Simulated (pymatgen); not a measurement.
# How thermal motion changes the powder pattern of GaNi

GaNi in the cubic space group Pm3̄m, with a = 2.886 Å. The lines were computed for X-rays of 0.1173 Å by kinematic theory, once with the atoms at rest and then with B factors that average 0.58 Å², 1.17 Å² and 2.34 Å². Each pattern is scaled to its strongest line; the right panel compares each line with its height for atoms at rest, relative to the line at the lowest angle.

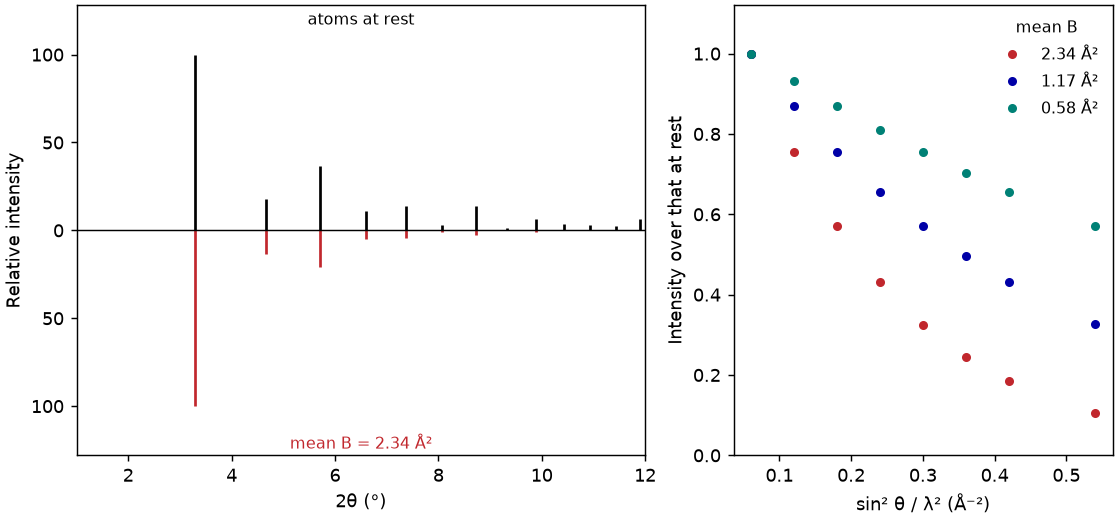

Thermal motion leaves every line where it is and weakens it by exp(−2B sin² θ/λ²), the more the higher the angle. (411) at 9.89°, the line at the highest angle that all runs share, keeps 11 % of its intensity when B averages 2.34 Å², measured against (110) at 3.29°. The formula with that mean B gives 11 %.

Wall times of the underlying runs (pymatgen, X-ray powder pattern, GaNi): 4 runs, 2.2 to 2.6 s each, on 1 thread of Arm Neoverse N1, shared host.
